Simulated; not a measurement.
# V_K (0) in a 54-atom cell of KBr (Fm-3m), part 3 of 3

How does the lattice of KBr (Fm-3m) respond to V_K at charge 0, and which states lie at the filling edge? The model is a cell of 54 host atoms with 1 K taken out.

Plane-wave PAW DFT, PBEsol; relaxation and single points of a defect supercell.

So far. Step 2 (Relaxation, PBEsol): After 80 cycles the residual stands at 3.7e-4, against 0.020 at cycle 41 and a least value of 3.6e-5. The cap of 80 cycles in the input ended the loop.

## (4) Levels and charges at this geometry

Level of this step: plane-wave PAW DFT, PBEsol; single point of a neutral defect supercell on the structure relaxed with PBEsol; PAW set soft_1.

Defect states can disperse in a cell of this size, so the energy is taken again at a 2×2×2 shifted mesh, on the relaxed structure. This run also reports how far each state near the gap is spread, and the spin density at the nuclei.

The sampling is now a 2×2×2 shifted mesh.

The input, q0_M1.point/input.yaml:

```yaml
crystal:
  checkpoint: "../q0_M1.relax_smeared.run"
  host: checkpoint
basis:
  ecutwfc: 420
  xc_grid: 2
hamiltonian:
  xc: pbesol
  pseudopotentials: { kind: paw, paw: { folder: soft_1 }, xc_functional: pbe }
kpoints:
  mp_grid: { grid: [2, 2, 2], shift: [0.5, 0.5, 0.5] }
magnetization:
  spin_polarized: true
  initial_magnetization: 1
  spin_locking: { lock_magnetization: hard }
scf:
  occupations: { method: fermi_dirac, width: 0.01 }
  max_iter: 80
output:
  forces: true
  eigenvalues: true
  charged_corrections:
    epsilon: 2.62
    static_epsilon: 5.31
    defect_position: [0.666667, 0.666667, 0.333333]
  eigenstates: { localisation: true }
  populations: true
  efg: {}
checkpoint:
  read: "../q0_M1.relax_smeared.run"
  write: "../q0_M1.point.run"
  compress: false
  write_wavefunctions: false
  write_every: 100000
```

Run with:

```
$ dft run input.yaml --threads 8 --pin off --max-ram 15073MiB --backend cpu --events-out ev --progress --plain --runs-dir out
```

Numbers of over 12 decimals in the logs are rounded to 6 here.

The program printed:

```text
[...]
crystal.checkpoint: the structure is that of <dir>, a `relax` run, at its step 4: its result, under pbesol at a charge of 0 e; 53 atoms read, 0 with a starting moment; crystal.structure_sha256 for this input is
[...]
Crystal: 53 atoms, lattice volume = 1896.768 Å³
Basis set: ecut = 420 eV, 37117 PW (Γ), exchange–correlation on 192×192×192 points (8 copies of the dense FFT grid, shifted against one another)
Bands: 265, of which v1, the nominal top of the filled ones, is band 212 counted from 1 (211 counted from 0)
Symmetry: 1 space group operations
[...]
k-points: 4 of 8 (time reversal used)
[...]
Starting moments: Σ|m| = 1 μB on 53 of 53 sites; this step starts from the density that it was given
[...]
SCF iter   1: F=—  HF=-113391.004407 eV  |F-HF|=—  |Δ(HF+E_count)|=         —  Δρ=5.23e-4 (↑4.19e-5 ↓5.23e-4)  dr2=1.13e-2  dr2_m=1.23e-3  M=1.000 μB ∫|m|=1.026 μB  β_m=0.30  ethr=2.69e-6  ⟨swp⟩=14.2  Hψ=20148  notcnv=0  defer=37
[...]
spin=Collinear: Kerker preconditioning applied to the charge; magnetization (m = ρ↑ − ρ↓) channel mixes plain (no charge-response kernel on spin).
SCF iter   2: F=—  HF=-113391.003783 eV  |F-HF|=—  |Δ(HF+E_count)|=   6.24e-4  Δρ=3.35e-4 (↑3.82e-5 ↓3.35e-4)  dr2=5.78e-3  dr2_m=4.97e-4  M=1.000 μB ∫|m|=1.025 μB  β_m=0.58  ethr=2.67e-6  ⟨swp⟩=1.9  Hψ=2396  notcnv=0  defer=19
[...]
SCF iter  16: F=-113391.002581 eV  HF=-113391.002581 eV  |F-HF|=2.18e-9  |Δ(HF+E_count)|=   1.16e-8  Δρ=2.97e-7 (↑9.07e-8 ↓2.97e-7)  dr2=6.99e-9  dr2_m=3.26e-10  M=1.000 μB ∫|m|=1.024 μB  ethr=3.26e-12  ⟨swp⟩=2.6  Hψ=3665  notcnv=0
SCF 1 converged in 16 iterations: F = -113391.002581 eV  dr2 = 6.99e-9
[...]
SCF converged after 16 iterations
Stability checked in part: among states of this total moment the steps that led to this state did not find it unstable. No probe was made; neither looks for a lower state of another moment (fixed_total_moment; see scf.lower_state_search)
Magnetization: 1.0000 μB (212.0000 up, 211.0000 down)
Absolute magnetization: 1.0172 μB (∫|ρ↑−ρ↓|, with the PAW one-centre terms)
[...]
Per-site moments (μB) at R_I (Å): [(0.00107579, 1.309460), (0.022443, 1.350824), (1.203845644708747e-5, 1.347644), [... 50 left out ...]
Free energy (F): -113391.002581 eV
[...]
Internal energy: -113390.988579 eV  (E = F + TS)
E sigma→0 (E₀):  -113390.995580 eV
Entropy (-TS):   -0.014001 eV (-0.264 meV/atom)
Fermi energy:    0.950656 (↑ 3.239639, ↓ 0.950656) eV
[...]
--- Forces (eV/Å), atoms counted from 1 ---
  atom   1  K     -0.00147609    -0.00152952     0.00285322
  atom   2  Br    -0.00233635    -0.00142685     0.00134656
  [... 6 atoms left out ...]
  atom   9  K     -0.00065399     0.00083189    -0.00239158
  [... 3 atoms left out ...]
  atom  13  K     -0.00258345     0.00014804     0.00215386
  [... 14 atoms left out ...]
  atom  28  Br     0.00357398     0.00374010     0.00137407
  [... 3 atoms left out ...]
  atom  32  Br     0.00299207    -0.00273136     0.00022096
  [... 1 atom left out ...]
  atom  34  Br    -0.00018245    -0.00231153    -0.00655703
  [... 2 atoms left out ...]
  atom  37  K      0.00027728    -0.00197917     0.00053332
  [... 6 atoms left out ...]
  atom  44  Br     0.00184054     0.00279525     0.00106689
  [... 1 atom left out ...]
  atom  46  Br    -0.00387433    -0.00031904    -0.00158001
  atom  47  K      0.00168611     0.00092489    -0.00179083
  [... 2 atoms left out ...]
  atom  50  Br     0.00093959     0.00000246     0.00006089
  [... 3 atoms left out ...]
  max |Σ_I F_I| component: 1.97e-5 eV/Å
--- PAW observables at the nuclei: V_zz in 10²¹ V/m², potentials from the cell's mean, atoms counted from 1 ---
  [... 16 lines on atoms farther from the defect left out ...]
  atom   9  K  V_zz =    -0.144629   η = 0.1695   by run symmetry: allowed
            electrostatic potential = -2062.674738 V   contact ρ = 34984.683815 e/Å³   contact ρ_s (e/Å³): all electrons -0.007353, valence -0.007172
  [... 6 lines on atoms farther from the defect left out ...]
  atom  13  K  V_zz =    -0.144246   η = 0.1679   by run symmetry: allowed
[...]
atom  28  Br V_zz =    +3.756571   η = 0.2805   by run symmetry: allowed
[...]
atom  32  Br V_zz =    +3.868389   η = 0.2732   by run symmetry: allowed
[...]
atom  34  Br V_zz =    +3.671550   η = 0.2831   by run symmetry: allowed
[...]
atom  37  K  V_zz =    -0.141841   η = 0.2811   by run symmetry: allowed
[...]
atom  44  Br V_zz =    +3.718436   η = 0.2863   by run symmetry: allowed
[...]
atom  46  Br V_zz =    +3.766169   η = 0.2792   by run symmetry: allowed
[...]
atom  47  K  V_zz =    -0.139114   η = 0.1054   by run symmetry: allowed
[...]
atom  50  Br V_zz =    +3.735016   η = 0.2817   by run symmetry: allowed
[...]
--- Band table (eV; the first three rows and the last of 8) ---
[...]
[... further k-points left out ...]
--- Löwdin populations: 53 sites ---
  site symbol       q [e]    m [muB]
     0      K      8.2853    -0.0002
     1     Br      7.6450     0.0257
  [... 6 atoms left out ...]
     8      K      8.2778    -0.0005
  [... 3 atoms left out ...]
    12      K      8.2779    -0.0005
  [... 14 atoms left out ...]
    27     Br      7.6004     0.1019
  [... 3 atoms left out ...]
    31     Br      7.5995     0.1030
  [... 1 atom left out ...]
    33     Br      7.6010     0.1010
  [... 2 atoms left out ...]
    36      K      8.2780    -0.0005
  [... 6 atoms left out ...]
    43     Br      7.6008     0.1012
  [... 1 atom left out ...]
    45     Br      7.6004     0.1018
    46      K      8.2778    -0.0005
  [... 2 atoms left out ...]
    49     Br      7.6005     0.1016
  [... 3 atoms left out ...]
  spilling = 0.003418 (of n_electrons = 423.000000)
```

Wall time 3.7 min (8 threads of Arm Neoverse V2, shared host); peak memory 12 GiB.

Under PBEsol at a 2×2×2 shifted mesh the largest force component on this structure is 0.01 eV/Å.

From eigenstates.tsv, first k-point; energies on the run's zero. The participation number counts the atoms that a state is spread over, of 53; bands count from 0.

| spin | band | energy (eV) | occupation | participation | largest share on | share |
| --- | --- | --- | --- | --- | --- | --- |
| down | 204 | 0.776 | 1.00 | 21.6 | Br46 | 0.08 |
| down | 205 | 0.807 | 1.00 | 18.5 | Br28 | 0.11 |
| down | 206 | 0.807 | 1.00 | 18.4 | Br46 | 0.12 |
| down | 207 | 0.893 | 1.00 | 17.3 | Br46 | 0.09 |
| down | 208 | 0.926 | 0.92 | 7.4 | Br34 | 0.23 |
| down | 209 | 0.927 | 0.92 | 7.4 | Br32 | 0.22 |
| down | 210 | 0.974 | 0.09 | 18.6 | Br44 | 0.10 |
| down | 211 | 0.975 | 0.08 | 18.5 | Br28 | 0.11 |
| down | 212 | 5.550 | 0.00 | 52.6 | K27 | 0.02 |
| down | 213 | 6.631 | 0.00 | 52.4 | K5 | 0.02 |
| down | 214 | 6.999 | 0.00 | 49.6 | Br6 | 0.03 |
| up | 206 | 0.756 | 1.00 | 21.2 | Br34 | 0.08 |
| up | 207 | 0.831 | 1.00 | 8.2 | Br46 | 0.22 |
| up | 208 | 0.832 | 1.00 | 8.2 | Br44 | 0.18 |
| up | 209 | 0.852 | 1.00 | 25.4 | Br28 | 0.06 |
| up | 210 | 0.926 | 1.00 | 27.0 | Br46 | 0.06 |
| up | 211 | 0.927 | 1.00 | 27.0 | Br34 | 0.06 |
| up | 212 | 5.545 | 0.00 | 52.7 | K27 | 0.02 |
| up | 213 | 6.626 | 0.00 | 52.4 | K5 | 0.02 |
| up | 214 | 6.997 | 0.00 | 49.6 | Br6 | 0.03 |
| up | 215 | 6.997 | 0.00 | 49.7 | K17 | 0.03 |
| up | 216 | 7.013 | 0.00 | 49.0 | K5 | 0.03 |

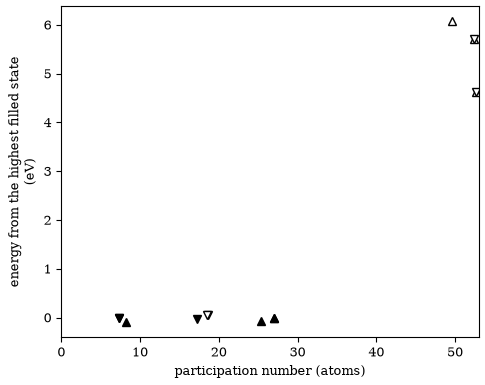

States next to the filling edge at the first k-point: energy against spread. Filled marks are occupied, open marks empty; triangles up and down are the spins.

Valence electrons by atom (Löwdin), nearest atoms first, with the excess over far atoms of the same element, which can also hold differences between inequivalent host sites (the log counts sites from 0):

| atom | distance from the centre (Å) | electrons | excess |
| --- | --- | --- | --- |
| Br32 | 3.40 | 7.599 | -0.047 |
| Br50 | 3.40 | 7.601 | -0.046 |
| Br46 | 3.40 | 7.600 | -0.046 |
| Br44 | 3.41 | 7.601 | -0.045 |
| Br34 | 3.41 | 7.601 | -0.045 |
| Br28 | 3.41 | 7.600 | -0.046 |
| K9 | 4.57 | 8.278 | -0.006 |
| K13 | 4.58 | 8.278 | -0.005 |

The largest moments in the atoms' spheres: Br32 0.09, Br28 0.08, Br46 0.08, Br50 0.08, Br44 0.08, Br34 0.08 μB.

Isotropic hyperfine couplings from the contact spin densities (Fermi contact term with core polarisation, no dipolar part), the largest:

| atom | isotope | distance from the centre (Å) | contact spin density (e/Å³) | A (MHz) |
| --- | --- | --- | --- | --- |
| Br32 | 79Br | 3.40 | -0.0451 | -7.5 |
| Br28 | 79Br | 3.41 | -0.0449 | -7.5 |
| Br46 | 79Br | 3.40 | -0.0447 | -7.4 |
| Br50 | 79Br | 3.40 | -0.0446 | -7.4 |
| Br44 | 79Br | 3.41 | -0.0446 | -7.4 |
| Br34 | 79Br | 3.41 | -0.0444 | -7.4 |
| Br12 | 79Br | 7.32 | -0.0111 | -1.8 |
| Br24 | 79Br | 7.32 | -0.0109 | -1.8 |
| Br18 | 79Br | 7.32 | -0.0109 | -1.8 |
| Br42 | 79Br | 7.32 | -0.0109 | -1.8 |

From the caveats of place-levels on the PBEsol run of this state at a 2×2×2 shifted mesh, each cut to its opening words:

- charge 0 (1 μB): its alignment with the host at atomic sites is doubtful: the cell is too small to show whether the defect's potential has decayed: take a larger one

## (5) Outcome

| Property | Result |
| --- | --- |
| charge | 0 |
| total moment | 1.00 μB, locked in the input |
| energy gained in the first finished relaxation of this state as set up | 0.17 eV, from the randomly displaced start |
| largest displacement from the ideal sites | 0.14 Å |
| atoms nearest to the centre | Br 3.40, Br 3.40, Br 3.40, Br 3.41, Br 3.41, Br 3.41 Å |
| states at the filling edge | filled in part |
| largest moment in an atom's sphere | 0.09 μB on Br32; 5 others come within a tenth of that |

At charge 0 the cell relaxes by 0.17 eV from its start (a figure that depends in part on that start) in its first finished relaxation; after the last one (PBEsol) atoms stand up to 0.14 Å from the ideal sites. place-levels (PBEsol) holds charge 0 at 1 μB, and puts (+1/0) at 0.00 eV (with band filling) and (0/−1) at 0.32 eV above the valence top, with a gap of 4.34 eV. The energy fell by 0.171 eV from the randomly displaced start; against the sites as typed, Br44 ends farthest off, by 0.14 Å, once the mean shift is taken out. Under PBEsol at a 2×2×2 shifted mesh, some levels at the filling edge are filled in part, under a smearing of 0.01 eV. Fixed occupations did not converge here, and a width of 0.01 eV did. Keep in mind: PBEsol makes the gap too small and tends to spread out bound carriers.

[Logs are printed without paths, hosts, clocks, repeated set-up lines and the standing remarks that a program may print on its own settings, such as how far it seeks lower states.]

[Hosts, paths, dates, database ids (printed as entryN), source tags and the programs' standing remarks are cut or masked in the printed files.]

[A defect's name tells the site on which it was built; relaxed atoms can leave that site.]

[For some hosts the program warned that the k-mesh of the response run may be too coarse for force constants and the static dielectric constant; such warnings are not shown here.]
